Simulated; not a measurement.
# Angle-resolved view of the (211) face of fcc Sr (16-atom slab), part 2 of 2

Aim: the bands that angle-resolved photoemission would see on the (211) face of fcc Sr (16-atom slab), and the vacuum level.

DFT, PBEsol, plane-wave PAW, default files, scalar-relativistic.

So far. Step 2 (The crystal that the slab is cut from): The run ends at a pressure of -0.86 GPa.

## Step 3: Bands by layer (continued)

The planar mean, electrostatic potential oscillates, so the rows of the table below give means over windows of 1.17 Å about each position, cut where the curve ends. Its first 14 maxima inside the range that stand out by 2 % of the span (Å: eV): 7.5: -4.02, 8.6: -3.89, 9.8: -3.10, 11.0: -3.40, 12.2: -3.74, 13.3: -2.98, 14.6: -3.00, 15.8: -2.96, 17.0: -3.00, 18.3: -2.98, 19.5: -3.74, 20.6: -3.40, 21.8: -3.10, 23.0: -3.89. Its first 14 minima: 7.0: -4.77, 8.1: -5.34, 9.2: -4.93, 10.4: -4.83, 11.6: -5.01, 12.7: -4.91, 13.9: -4.72, 15.2: -4.74, 16.4: -4.74, 17.7: -4.72, 18.9: -4.91, 20.1: -5.01, 21.2: -4.83, 22.4: -4.93.

From the Fermi level. Table of planar mean, electrostatic potential by z; means over each step:

| z (Å) | planar mean, electrostatic potential (eV) |
| --- | --- |
| 0.58 | 2.52 |
| 1.75 | 2.52 |
| 2.92 | 2.51 |
| 4.09 | 2.44 |
| 5.26 | 1.93 |
| 6.43 | -1.74 |
| 7.60 | -4.63 |
| 8.77 | -4.49 |
| 9.95 | -3.97 |
| 11.11 | -4.19 |
| 12.29 | -4.37 |
| 13.45 | -3.87 |
| 14.62 | -3.82 |
| 15.79 | -3.83 |
| 16.96 | -3.82 |
| 18.13 | -3.87 |
| 19.30 | -4.36 |
| 20.48 | -4.20 |
| 21.64 | -3.98 |
| 22.81 | -4.47 |
| 23.98 | -4.64 |
| 25.16 | -1.93 |
| 26.32 | 1.88 |
| 27.49 | 2.44 |
| 28.66 | 2.51 |
| 29.84 | 2.52 |
| 31.00 | 2.52 |

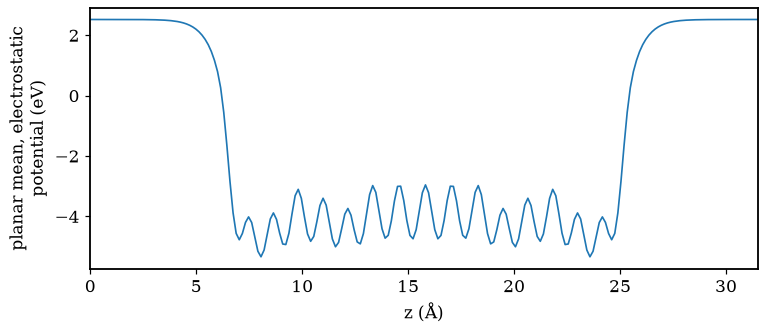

Planar mean, electrostatic potential, plotted against z.

Window up to 2.2 eV. Shell moments, by row:

| element | shell | occupied states an atom | centre of occupied part (eV) | rms width of occupied part (eV) | centre up to the window's top (eV) | rms width up to the window's top (eV) |
| --- | --- | --- | --- | --- | --- | --- |
| Sr | 5s | 1.57 | -1.617 | 1.892 | -1.432 | 1.936 |
| Sr | 4p | 5.984 | -18.64 | 0.2551 | -18.64 | 0.2551 |
| Sr | 4d* | 0.4393 | -0.4939 | 0.4692 | 0.9339 | 0.7766 |

The broadened DOS, unweighted empty DOS by E, zero at the Fermi level; read off at these points:

| E (eV) | broadened DOS, unweighted empty DOS (states/eV/cell) |
| --- | --- |
| -0.93 | 1.9e-4 |
| -0.82 | 0.00144 |
| -0.62 | 0.0442 |
| -0.53 | 0.182 |
| -0.33 | 1.73 |
| -0.23 | 4.07 |
| -0.03 | 13.8 |
| 0.07 | 20.4 |
| 0.28 | 32.6 |
| 0.38 | 36.5 |
| 0.57 | 39.4 |
| 0.68 | 39.3 |
| 0.88 | 37.4 |
| 0.97 | 35.7 |
| 1.18 | 31.2 |
| 1.27 | 28.8 |
| 1.48 | 25.5 |
| 1.57 | 24.8 |

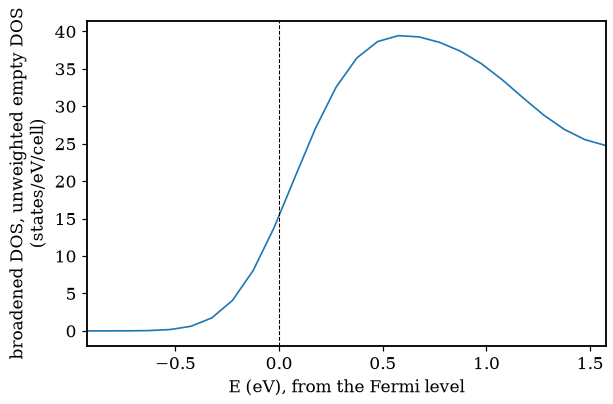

Broadened DOS, unweighted empty DOS, plotted against E.

The spectra weight each projected shell by its atomic cross section (Dirac–Hartree–Slater) and angular factor, for unpolarised light with the analyser at 90° from the beam. Broadening, on top of any smearing of the DOS itself: a Gaussian of 0.3 eV and a Lorentzian of 0.2 eV plus 0.08 times the binding energy (full widths), Fermi edge at 77 K. Each atom is damped by exp[−depth/(λ cos θ)], θ = 45° from the normal, λ from the universal curve. Curves are cut 10 eV under the photon energy, above any shell that the free atom's threshold puts out of reach, or at the lower edge of the window: 11.2 eV at 21.2 eV, 21.1 eV at 60 eV, 21.1 eV at 150 eV, 21.1 eV at 1486.7 eV and 21.1 eV at 9251.7 eV. A star in tables and legends marks shells that hold the states left over by the projection (5.5 % of the filled ones), a stand-in for orbitals that the files don't project on. Dipole terms alone, which is rough above 3 keV; no background, satellites or final-state effects.

How the area divides among the shells (%):

| shell | 21.2 eV | 60 eV | 150 eV | 1486.7 eV | 9251.7 eV |
| --- | --- | --- | --- | --- | --- |
| Sr 5s | 5.1 | 4.9 | 4.5 | 2.5 | 7.3 |
| Sr 4p | 0.0 | 94.0 | 91.5 | 96.6 | 92.5 |
| Sr 4d* | 94.7 | 1.1 | 4.0 | 0.9 | 0.1 |

Regions along c: top from 21.8 to 28.7 Å, middle from 13.0 to 18.7 Å.

States with weight above 0.08 nearest the zero at (½,0) of the zone, within the window kept, -1.4 to 2.5 eV (levels that the program groups as degenerate share a row):

| E (eV) | weight, total | weight, top | weight, middle |
| --- | --- | --- | --- |
| -0.53 | 2.00 | 0.36 | 0.31 |
| -0.38 | 2.00 | 0.34 | 0.73 |
| -0.36 | 2.00 | 0.49 | 0.41 |
| 0.05 | 2.00 | 0.40 | 0.62 |
| 0.11 | 2.00 | 0.32 | 0.61 |
| 0.23 | 2.00 | 0.51 | 0.50 |
| 0.30 | 2.00 | 0.34 | 0.48 |
| 0.35 | 2.00 | 0.10 | 1.08 |
| 0.44 | 2.00 | 0.46 | 0.45 |
| 0.52 | 2.00 | 0.84 | 0.07 |

States with weight above 0.08 nearest the zero at (½,½) of the zone, within the window kept, -1.4 to 2.5 eV (levels that the program groups as degenerate share a row):

| E (eV) | weight, total | weight, top | weight, middle |
| --- | --- | --- | --- |
| -0.24 | 2.00 | 0.41 | 0.75 |
| 0.02 | 2.00 | 0.54 | 0.44 |
| 0.13 | 2.00 | 0.25 | 0.83 |
| 0.27 | 2.00 | 0.53 | 0.33 |
| 0.34 | 2.00 | 0.48 | 0.26 |
| 0.38 | 2.00 | 0.22 | 0.70 |
| 0.44 | 2.00 | 0.41 | 0.61 |
| 0.49 | 2.00 | 0.20 | 1.01 |
| 0.53 | 2.00 | 0.34 | 0.40 |
| 0.55 | 2.00 | 0.58 | 0.23 |

The largest force component on a free atom is 0.020 eV/Å, so the atoms are at rest for these settings too. At the Fermi level the DOS is 20.92 states/eV a cell.

## Step 4: Outcome

* work function: 2.52 eV

In words: The Fermi level of the (211) face of fcc Sr (16-atom slab) lies 2.52 eV below the vacuum. Only the strongest levels a point were stored, too few to count surface states. At 21.2 eV the valence spectrum has its highest listed peak within 10.8 eV at 0.2 eV (Sr 4d*). At 1486.7 eV the valence spectrum has its highest listed peak within 13 eV at 0.6 eV (Sr 5s), and the deeper Sr 4p line at 18.6 eV is higher still (without the spin–orbit splitting that a measurement shows). The shell named is the one with most of the intensity, cross sections included, not always the one with most states there. The Sr 4d* share drops to 1 % at 60 eV: its radial node makes the dipole matrix element pass through a Cooper minimum near there.

Cost of the run (SCF, states at listed k-points, fields at the nuclei and DOS, PBEsol, Sr, 16 atoms, k-mesh 12×12×1, cutoff 420 eV): 5.1 min of wall time on 4 threads of Arm Neoverse V2, shared host.

[Hosts, paths, dates, database ids (printed as entryN), source tags and the programs' standing remarks are cut or masked in the printed files.]

[Maps of the electrostatic potential energy from the program leave out the sawtooth potential of an applied field or a dipole correction, so their vacuum need not be flat; work functions include it.]
